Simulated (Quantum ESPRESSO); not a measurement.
**Angle-resolved view of the (111) face of fcc Al (8-atom slab)**

Aim: the bands that angle-resolved photoemission would see on the (111) face of fcc Al (8-atom slab), and the vacuum level.

Measurements to set the runs against:
- Work function, clean Al(111): 4.24 eV (quoted literature experimental value). Quoted in “Microstructure, Corrosion and Mechanical Properties of TiC Particles/Al-5Mg Composite Fillers for Tungsten Arc Welding of 5083 Aluminum Alloy”, 2019, pmc:6766326.

Program: Quantum ESPRESSO 7.5. Level of theory: DFT, PBEsol, plane waves, ultrasoft GBRV pseudopotentials, scalar-relativistic. Results are calculated unless marked as measured.

### 1. Set-up

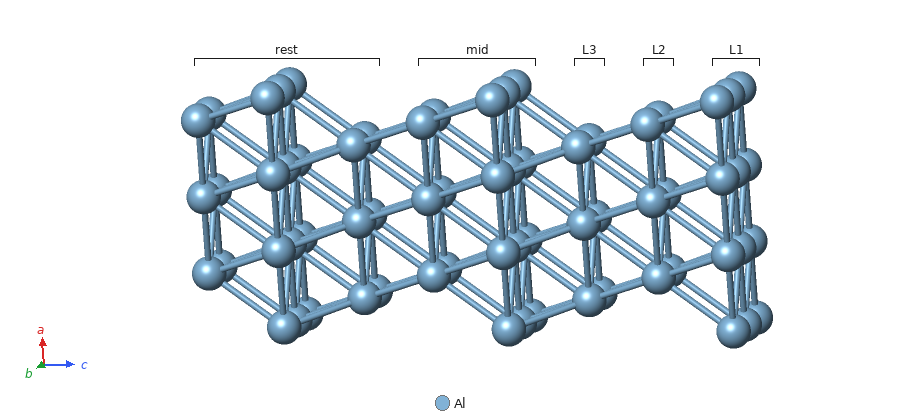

The cell as given, from the side, with the c axis across the page (aluminium light blue). 3×2×1 cells are drawn. Some periodic images of atoms are drawn too.

The cell holds 8 atoms: 8 Al. Its edges and angles: a = 2.864 Å, b = 2.864 Å, c = 30.368 Å, α = 90.0°, β = 90.0°, γ = 60.0°. It derives from Al. How the cell was made: stoichiometric; both faces alike; layers: 8. Regions: L1, 1 atom (1 Al); L2, 1 atom (1 Al); L3, 1 atom (1 Al); mid, 2 atoms (2 Al); rest, 3 atoms (3 Al). Vacuum lies along c.

### 2. Relaxation

The cut or typed positions aren't at rest, and spectra shift with geometry, so the relaxation comes first. 2 atoms are held to stand for the bulk.

relax.in reads:

```
&control
  calculation = 'relax'
  prefix = 'pes'
  outdir = './tmp'
  pseudo_dir = './pp'
  tprnfor = .true.
  nstep = 45
  forc_conv_thr = 0.00117
/
&system
  ibrav = 0
  nat = 8
  ntyp = 1
  ecutwfc = 40.0
  ecutrho = 200.0
  occupations = 'smearing'
  nbnd = 20
  smearing = 'fd'
  degauss = 0.00367
/
&electrons
  conv_thr = 4.8e-08
  mixing_beta = 0.3
  electron_maxstep = 120
  mixing_mode = 'local-TF'
/
&ions
/
ATOMIC_SPECIES
Al 26.9815 al_pbesol_v1.uspp.F.UPF
CELL_PARAMETERS angstrom
 2.863782464 0.000000000 0.000000000
 1.431891232 2.480108365 0.000000000
 0.000000000 0.000000000 30.367880132
ATOMIC_POSITIONS crystal
Al 0.000000000 0.000000000 0.769493295
Al 0.666666667 0.666666667 0.692495210
Al 0.333333333 0.333333333 0.615497126
Al 0.000000000 0.000000000 0.538499042 0 0 0
Al 0.666666667 0.666666667 0.461500958 0 0 0
Al 0.333333333 0.333333333 0.384502874
Al 0.000000000 0.000000000 0.307504790
Al 0.666666667 0.666666667 0.230506705
K_POINTS automatic
12 12 1 0 0 0
```

On the command line:

```sh
> OMP_NUM_THREADS=1 mpirun -n 4 pw.x -nk 4 -in relax.in > relax.out
```

Log:

```text
Program PWSCF v.7.5 starts

     This program is part of the open-source Quantum ESPRESSO suite
     for quantum simulation of materials; please cite
         "P. Giannozzi et al., J. Phys.:Condens. Matter 21 395502 (2009);
         "P. Giannozzi et al., J. Phys.:Condens. Matter 29 465901 (2017);
         "P. Giannozzi et al., J. Chem. Phys. 152 154105 (2020);
          URL
     in publications or presentations arising from this work. More details at

     Parallel version (MPI & OpenMP), running on       4 processor cores
     Number of MPI processes:                 4
     Threads/MPI process:                     1

     MPI processes distributed on     1 nodes
     194905 MiB available memory on the printing compute node when the environment starts

     Current dimensions of program PWSCF are:
     Max number of different atomic species (ntypx) = 10
     Max number of k-points (npk) =  40000
     Max angular momentum in pseudopotentials (lmaxx) =  4
     Message from routine setup:
     using ibrav=0 with symmetry is DISCOURAGED, use correct ibrav instead

     K-points division:     npool     =       4
     Subspace diagonalization in iterative solution of the eigenvalue problem:
     a serial algorithm will be used

     G-vector sticks info
     --------------------
     sticks:   dense  smooth     PW     G-vecs:    dense   smooth      PW
     Sum         409     313    109                69427    49551    9263

     Using Slab Decomposition

     bravais-lattice index     =            0
     lattice parameter (alat)  =       5.4118  a.u.
     unit-cell volume          =    1455.5320 (a.u.)^3
     number of atoms/cell      =            8
     number of atomic types    =            1
     number of electrons       =        24.00
     number of Kohn-Sham states=           20
     kinetic-energy cutoff     =      40.0000  Ry
     charge density cutoff     =     200.0000  Ry
     scf convergence threshold =      4.8E-08
     mixing beta               =       0.3000
     number of iterations used =            8  local-TF  mixing
     energy convergence thresh.=      1.0E-04
     force convergence thresh. =      1.2E-03
     Exchange-correlation= SLA  PW   PSX  PSC
                           (   1   4  10   8   0   0   0)
     nstep                     =           45

     celldm(1)=   5.411765  celldm(2)=   0.000000  celldm(3)=   0.000000
     celldm(4)=   0.000000  celldm(5)=   0.000000  celldm(6)=   0.000000

     crystal axes: (cart. coord. in units of alat)
               a(1) = (   1.000000   0.000000   0.000000 )
               a(2) = (   0.500000   0.866025   0.000000 )
               a(3) = (   0.000000   0.000000  10.604116 )

     reciprocal axes: (cart. coord. in units 2 pi/alat)
               b(1) = (  1.000000 -0.577350  0.000000 )
               b(2) = (  0.000000  1.154701  0.000000 )
               b(3) = (  0.000000  0.000000  0.094303 )

     PseudoPot. # 1 for Al read from file:
     ./pp/al_pbesol_v1.uspp.F.UPF
     Pseudo is Ultrasoft + core correction, Zval =  3.0
     Generated by new atomic code, or converted to UPF format
     Using radial grid of  893 points,  3 beta functions with:
                l(1) =   0
                l(2) =   1
                l(3) =   2
     Q(r) pseudized with  8 coefficients,  rinner =    0.900   0.900   0.900
                                                       0.900   0.900

     atomic species   valence    mass     pseudopotential
     Al                3.00    26.98150     Al( 1.00)

     12 Sym. Ops., with inversion, found ( 6 have fractional translation)

   Cartesian axes

     site n.     atom                  positions (alat units)
         1        Al     tau(   1) = (   0.0000000   0.0000000   8.1597958  )
         2        Al     tau(   2) = (   1.0000000   0.5773503   7.3432992  )
         3        Al     tau(   3) = (   0.5000000   0.2886751   6.5268026  )
         4        Al     tau(   4) = (   0.0000000   0.0000000   5.7103061  )
         5        Al     tau(   5) = (   1.0000000   0.5773503   4.8938095  )
         6        Al     tau(   6) = (   0.5000000   0.2886751   4.0773129  )
         7        Al     tau(   7) = (   0.0000000   0.0000000   3.2608163  )
         8        Al     tau(   8) = (   1.0000000   0.5773503   2.4443197  )

     number of k points=    19  Fermi-Dirac smearing, width (Ry)=  0.0037
                       cart. coord. in units 2pi/alat
        k(    1) = (   0.0000000   0.0000000   0.0000000), wk =   0.0138889
        k(    2) = (   0.0000000   0.0962250   0.0000000), wk =   0.0833333
        k(    3) = (   0.0000000   0.1924501   0.0000000), wk =   0.0833333
        k(    4) = (   0.0000000   0.2886751   0.0000000), wk =   0.0833333
        k(    5) = (   0.0000000   0.3849002   0.0000000), wk =   0.0833333
        k(    6) = (   0.0000000   0.4811252   0.0000000), wk =   0.0833333
        k(    7) = (   0.0000000  -0.5773503   0.0000000), wk =   0.0416667
        k(    8) = (   0.0833333   0.1443376   0.0000000), wk =   0.0833333
        k(    9) = (   0.0833333   0.2405626   0.0000000), wk =   0.1666667
        k(   10) = (   0.0833333   0.3367877   0.0000000), wk =   0.1666667
        k(   11) = (   0.0833333   0.4330127   0.0000000), wk =   0.1666667
        k(   12) = (   0.0833333  -0.6254628   0.0000000), wk =   0.1666667
        k(   13) = (   0.1666667   0.2886751   0.0000000), wk =   0.0833333
        k(   14) = (   0.1666667   0.3849002   0.0000000), wk =   0.1666667
        k(   15) = (   0.1666667  -0.6735753   0.0000000), wk =   0.1666667
        k(   16) = (   0.1666667  -0.5773503   0.0000000), wk =   0.0833333
        k(   17) = (   0.2500000  -0.7216878   0.0000000), wk =   0.0833333
        k(   18) = (   0.2500000  -0.6254628   0.0000000), wk =   0.1666667
        k(   19) = (   0.3333333  -0.5773503   0.0000000), wk =   0.0277778

     Dense  grid:    69427 G-vectors     FFT dimensions: (  27,  27, 270)

     Smooth grid:    49551 G-vectors     FFT dimensions: (  24,  24, 240)

     Estimated max dynamical RAM per process >      90.43 MB

     Estimated total dynamical RAM >     310.87 MB

     Initial potential from superposition of free atoms

     starting charge      23.9812, renormalised to      24.0000

     negative rho (up, down):  1.119E-04 0.000E+00
     Starting wfcs are   32 randomized atomic wfcs

     total cpu time spent up to now is        2.8 secs

     per-process dynamical memory:    59.7 Mb

     Self-consistent Calculation

     iteration #  1     ecut=    40.00 Ry     beta= 0.30
     Davidson diagonalization with overlap
[...]
Al               0.6666666670        0.6666666670        0.2318873553

     XML data file
     NEW-OLD atomic charge density approx. for the potential

[...]
per-process dynamical memory:    71.0 Mb

     Self-consistent Calculation

[...]
End of self-consistent calculation

[...]
k = 0.0000 0.3849 0.0000 (  6214 PWs)   bands (ev):

[...]
k = 0.0000 0.4811 0.0000 (  6156 PWs)   bands (ev):

[...]
k = 0.0000-0.5774 0.0000 (  6148 PWs)   bands (ev):

[...]
k = 0.0833 0.1443 0.0000 (  6285 PWs)   bands (ev):

[...]
k = 0.0833 0.2406 0.0000 (  6253 PWs)   bands (ev):

[...]
k = 0.0833 0.3368 0.0000 (  6217 PWs)   bands (ev):

[...]
k = 0.0833 0.4330 0.0000 (  6186 PWs)   bands (ev):

[...]
k = 0.0833-0.6255 0.0000 (  6162 PWs)   bands (ev):

[...]
4.9107   5.7878   6.0371   6.6329

          k = 0.1667 0.2887 0.0000 (  6245 PWs)   bands (ev):

[...]
6.4498   6.7273   7.0271   7.1604

          k = 0.1667 0.3849 0.0000 (  6206 PWs)   bands (ev):

[...]
5.1850   5.7149   5.9538   6.0264

          k = 0.1667-0.6736 0.0000 (  6200 PWs)   bands (ev):

[...]
4.5935   4.8358   5.2142   5.7123

          k = 0.1667-0.5774 0.0000 (  6194 PWs)   bands (ev):

    -1.4168  -1.4074  -1.1813  -1.1493  -0.7084  -0.6219  -0.0727   0.0133
     0.5464   0.8505   1.6215   2.0885   2.9850   2.9941   4.0542   4.0675
     4.2401   4.6698   5.2570   5.5501

          k = 0.2500-0.7217 0.0000 (  6219 PWs)   bands (ev):

    -3.3432  -3.0880  -2.5821  -1.9234  -1.1397  -0.1905   0.9472   2.0484
     2.3512   2.3609   2.4992   2.6729   3.0401   3.3726   3.7789   3.8478
     4.0072   4.3723   4.7603   5.4799

          k = 0.2500-0.6255 0.0000 (  6203 PWs)   bands (ev):

    -1.7301  -1.4797  -0.9832  -0.3439   0.1649   0.3874   0.4596   0.8978
     1.2182   1.5673   2.0329   2.2384   2.2926   2.6432   2.8557   3.1869
     3.6264   4.3488   4.4552   4.8902

          k = 0.3333-0.5774 0.0000 (  6162 PWs)   bands (ev):

     0.0114   0.0114   0.0272   0.2354   0.2354   0.2943   0.6529   0.7974
     0.7974   1.3250   1.3250   1.4368   1.8892   1.8892   2.4284   2.7471
     3.7487   3.7487   4.5473   4.6284

     the Fermi energy is     3.1819 ev

!    total energy              =     -53.25343415 Ry
[...]
smearing contrib. (-TS)   =      -0.00193994 Ry
     internal energy E=F+TS    =     -53.25149420 Ry

     The total energy is F=E-TS. E is the sum of the following terms:
     one-electron contribution =    -388.32998066 Ry
     hartree contribution      =     202.11203201 Ry
     xc contribution           =     -33.83636272 Ry
     ewald contribution        =     166.80281717 Ry

     convergence has been achieved in   9 iterations

[...]
Forces acting on atoms (cartesian axes, Ry/au):

     atom    1 type  1   force =    -0.00000000   -0.00000000   -0.00218068
     atom    2 type  1   force =     0.00000000    0.00000000    0.00255499
     atom    3 type  1   force =    -0.00000000   -0.00000000   -0.00312843
     atom    4 type  1   force =     0.00000000    0.00000000   -0.00137117
     atom    5 type  1   force =     0.00000000    0.00000000    0.00137117
     atom    6 type  1   force =     0.00000000    0.00000000    0.00312843
     atom    7 type  1   force =     0.00000000    0.00000000   -0.00255499
     atom    8 type  1   force =     0.00000000   -0.00000000    0.00218068

     Total force =     0.006492     Total SCF correction =     0.000021
     Energy error            =      5.1E-05 Ry
     Gradient error          =      3.1E-03 Ry/Bohr

     number of scf cycles    =  10
     number of bfgs steps    =   9

     energy             old  =     -53.2533829791 Ry
     energy             new  =     -53.2534341450 Ry

     CASE: energy            _new < energy            _old

     new trust radius        =       0.0298947855 bohr
     new conv_thr            =       0.0000000005 Ry

ATOMIC_POSITIONS (crystal)
Al               0.0000000000       -0.0000000000        0.7675917114
Al               0.6666666670        0.6666666670        0.6905053301
Al               0.3333333330        0.3333333330        0.6151190317
Al               0.0000000000        0.0000000000        0.5384990420    0   0   0
Al               0.6666666670        0.6666666670        0.4615009580    0   0   0
Al               0.3333333330        0.3333333330        0.3848809683
Al               0.0000000000        0.0000000000        0.3094946699
Al               0.6666666670        0.6666666670        0.2324082886

     XML data file
     NEW-OLD atomic charge density approx. for the potential

[...]
per-process dynamical memory:    71.0 Mb

     Self-consistent Calculation

[...]
total energy              =     -53.25351568 Ry
     estimated scf accuracy    <       0.00000167 Ry

     iteration #  4     ecut=    40.00 Ry     beta= 0.30
     Davidson diagonalization with overlap
     ethr =  6.96E-09,  avg # of iterations =  1.9

     negative rho (up, down):  1.199E-04 0.000E+00

     total cpu time spent up to now is      162.3 secs

     total energy              =     -53.25351585 Ry
     estimated scf accuracy    <       0.00000053 Ry

     iteration #  5     ecut=    40.00 Ry     beta= 0.30
     Davidson diagonalization with overlap
     ethr =  2.21E-09,  avg # of iterations =  1.5

     negative rho (up, down):  1.205E-04 0.000E+00

     total cpu time spent up to now is      163.8 secs

     total energy              =     -53.25351588 Ry
     estimated scf accuracy    <       0.00000005 Ry

     iteration #  6     ecut=    40.00 Ry     beta= 0.30
     Davidson diagonalization with overlap
     ethr =  2.17E-10,  avg # of iterations =  2.5

     negative rho (up, down):  1.241E-04 0.000E+00

     total cpu time spent up to now is      165.6 secs

     total energy              =     -53.25351587 Ry
     estimated scf accuracy    <       0.00000004 Ry

     iteration #  7     ecut=    40.00 Ry     beta= 0.30
     Davidson diagonalization with overlap
     ethr =  1.71E-10,  avg # of iterations =  1.7

     negative rho (up, down):  1.260E-04 0.000E+00

     total cpu time spent up to now is      167.2 secs

     total energy              =     -53.25351587 Ry
     estimated scf accuracy    <       0.00000002 Ry

     iteration #  8     ecut=    40.00 Ry     beta= 0.30
     Davidson diagonalization with overlap
     ethr =  7.99E-11,  avg # of iterations =  1.0

     negative rho (up, down):  1.289E-04 0.000E+00

     total cpu time spent up to now is      168.8 secs

     total energy              =     -53.25351588 Ry
     estimated scf accuracy    <       0.00000002 Ry

     iteration #  9     ecut=    40.00 Ry     beta= 0.30
     Davidson diagonalization with overlap
     ethr =  7.99E-11,  avg # of iterations =  1.7

     negative rho (up, down):  1.298E-04 0.000E+00

     total cpu time spent up to now is      170.4 secs

     total energy              =     -53.25351588 Ry
     estimated scf accuracy    <          7.5E-10 Ry

     iteration # 10     ecut=    40.00 Ry     beta= 0.30
     Davidson diagonalization with overlap
     ethr =  3.11E-12,  avg # of iterations =  2.6

     negative rho (up, down):  1.301E-04 0.000E+00

     total cpu time spent up to now is      172.2 secs

     total energy              =     -53.25351589 Ry
     estimated scf accuracy    <          1.6E-09 Ry

     iteration # 11     ecut=    40.00 Ry     beta= 0.30
     Davidson diagonalization with overlap
     ethr =  3.11E-12,  avg # of iterations =  1.4

     negative rho (up, down):  1.304E-04 0.000E+00

     total cpu time spent up to now is      173.3 secs

     End
```

Run time: 3.6 min. Hardware: 4 MPI ranks of Intel Xeon Platinum 8259CL at 2.50GHz (Skylake/Cascade Lake), shared host; 14 min of CPU time.

Relaxation path:

```tsv
step	energy less that of the first step (eV)	largest force (eV/Å)
1	0.0000	0.0663
2	-0.0002	0.0595
3	-0.0004	0.0524
4	-0.0007	0.0426
5	-0.0011	0.0368
6	-0.0015	0.0430
7	-0.0020	0.0503
8	-0.0025	0.0651
9	-0.0030	0.0763
10	-0.0037	0.0804
11	-0.0048	0.0782
12	-0.0063	0.0640
13	-0.0075	0.0966
```

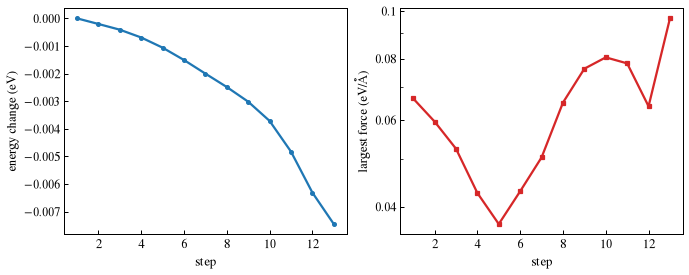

Energy and largest force along the relaxation.

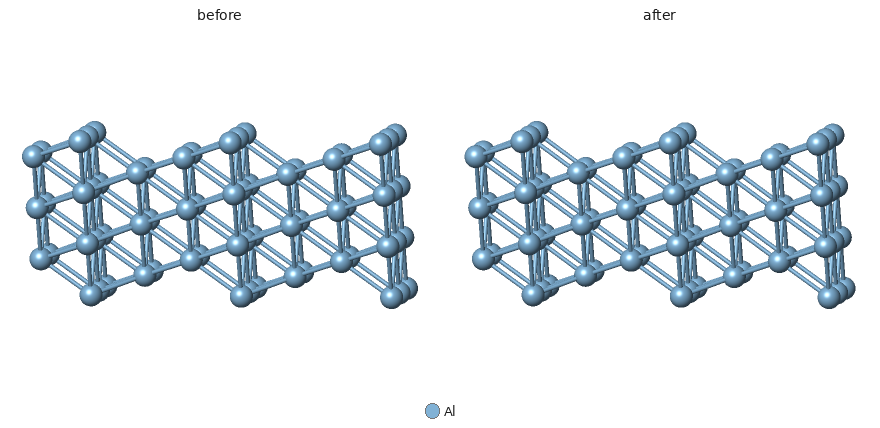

The structure before and after the relaxation, drawn at the same scale.

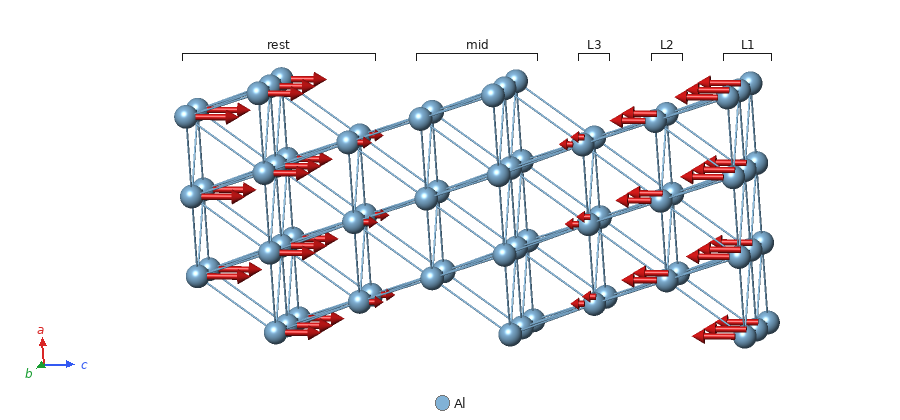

Displacements in the relaxation, exaggerated; the longest in the cell stands for 0.12 Å. 3×2×1 cells are drawn. Some periodic images of atoms are drawn too.

The atoms that moved most (Å):

```tsv
atom	dx	dy	dz	length
Al8	0.000	0.000	0.117	0.117
Al1	0.000	0.000	-0.117	0.117
Al2	0.000	0.000	-0.096	0.096
Al7	0.000	0.000	0.096	0.096
Al6	0.000	0.000	0.038	0.038
Al3	0.000	0.000	-0.038	0.038
```

This step gave:

* free energy: -724.5536 eV
* Fermi energy: 3.182 eV

The relaxation ends 0.9 meV an atom lower, with a reported largest force of 0.097 eV/Å.

(Continued in part 2 of 3.)

[Logs are printed without paths, hosts, clocks, repeated set-up lines and the standing remarks that a program may print on its own settings, such as how far it seeks lower states.]

[Hosts, paths, dates, database ids (printed as entryN), source tags and the programs' standing remarks are cut or masked in the printed files.]

[Maps of the electrostatic potential energy from the unnamed code leave out the sawtooth potential of an applied field or a dipole correction, so their vacuum need not be flat; work functions include it.]
